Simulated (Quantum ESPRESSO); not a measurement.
# The Cu K edge of YCu: what the core hole does

YCu in the cubic space group Pm3̄m, with a = 3.458 Å. The absorbing Cu atom has eight Y at 2.99 Å and six Cu at 3.46 Å as nearest neighbours. The Cu K edge was computed with LDA in Quantum ESPRESSO's XSpectra, from dipole transitions into the empty bands. Each line is drawn as a Lorentzian of 0.78 eV half width that widens to 1.75 eV at 25 eV.

Both curves are for the same site and scaled to the same mean over the first 20 eV, so a change of the whole doesn't show. Each counts energy from its own Fermi level.

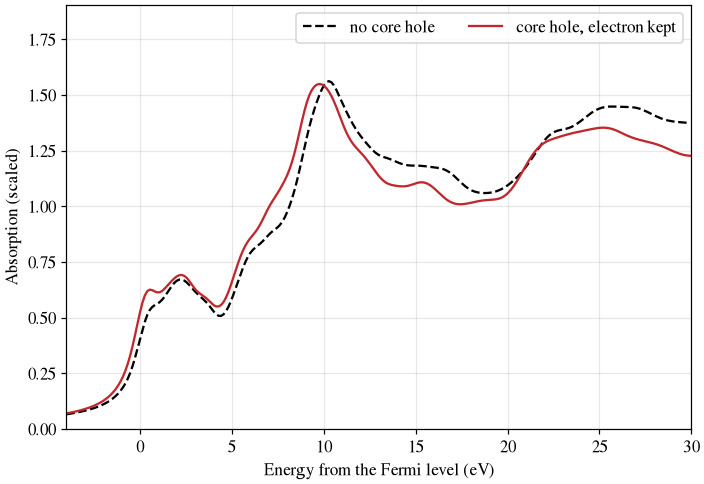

Point by point the curves differ by up to 11 % of the greatest height. A strong maximum moves from 10.3 to 9.8 eV. Only 6.0 Å part a hole from its images, so a larger cell could change the shape somewhat. The run says nothing on whether this crystal structure is the stable one.

Measured cost of the runs behind these results (LDA, YCu, cutoff 61 Ry), all on 4 MPI ranks of Arm Neoverse V2, shared host:

| program | run | atoms | k-mesh | core hole | wall time |
| --- | --- | --- | --- | --- | --- |
| Quantum ESPRESSO's pw.x | SCF | 2 | 8×8×8 | – | 6.1 s |
| Quantum ESPRESSO's xspectra.x | absorption spectrum | 2 | 7×7×7 | – | 26 s |
| Quantum ESPRESSO's pw.x | SCF | 8 | 5×5×5 | XCH | 48 s |
| Quantum ESPRESSO's xspectra.x | absorption spectrum | 8 | 5×5×5 | XCH | 2.5 min |

Each time is that of one step. Some steps read the files of earlier runs, which need not all be listed here.

[This study's Quantum ESPRESSO runs used version 7.5.]
